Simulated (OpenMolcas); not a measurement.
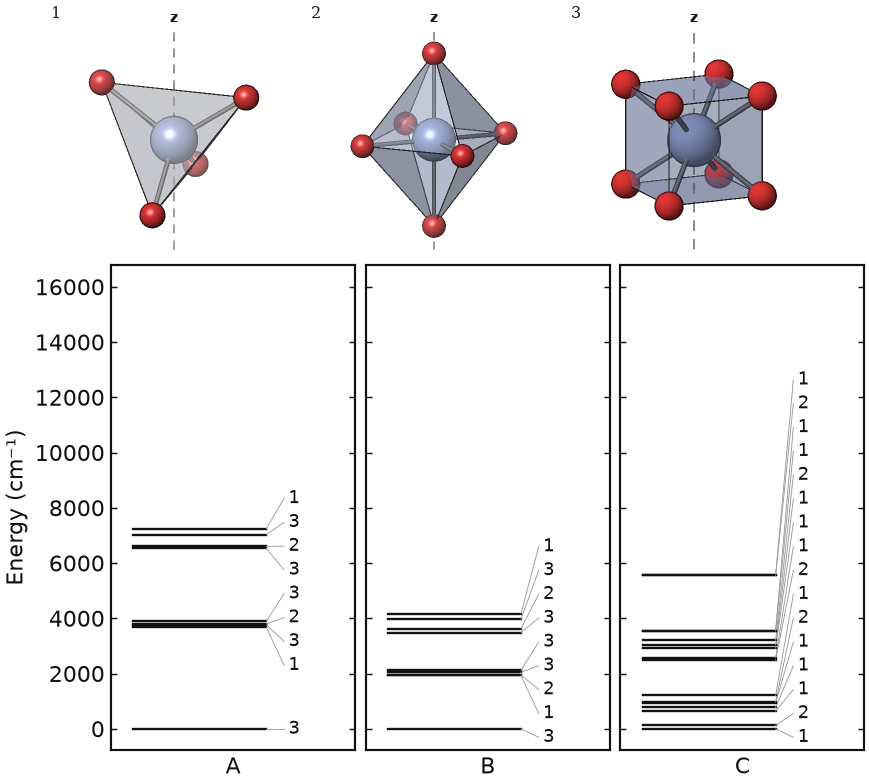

Cr⁴⁺ (3d²) among point charges in three arrangements (top) and its lowest levels in each (bottom, numbers are degeneracies). The calculation used state-averaged CASSCF, active space 2 electrons in the shell 3d, basis ANO-RCC-VDZP, DKH2 scalar Hamiltonian, spin-orbit coupling by RASSI with atomic mean-field integrals (OpenMolcas).

(1) 4 point charges of −2.5 e at 1.91 Å, arranged as: tetrahedron (Td)
(2) 6 point charges of −1 e at 1.75 Å, arranged as: tetragonal octahedron (D4h), axial distortion 1.15
(3) 8 point charges of −1 e at 1.64 Å, arranged as: cube (Oh)

Match the level schemes to the arrangements.

A is (3). The ground level is T₂, 3-fold degenerate, 100 % from states of spin multiplicity 3. The next level lies at 3,680 cm⁻¹ (A₂). B is (1). The ground level is T₂, 3-fold degenerate, 100 % from states of spin multiplicity 3. The next level lies at 1,940 cm⁻¹ (A₂). C is (2). The ground level is A₁, non-degenerate, 100 % from states of spin multiplicity 3. The next level lies at 129 cm⁻¹ (E).

Known limits: point charges lack covalency, field too small at true ligand charges.

Run times: 3 timed runs behind this took 4.2 to 5.2 s of wall time each, on one thread (processor not recorded). Launch command: `OMP_NUM_THREADS=1 MOLCAS_MEM=1689 MOLCAS_PROJECT=a pymolcas a.inp > a.log`.
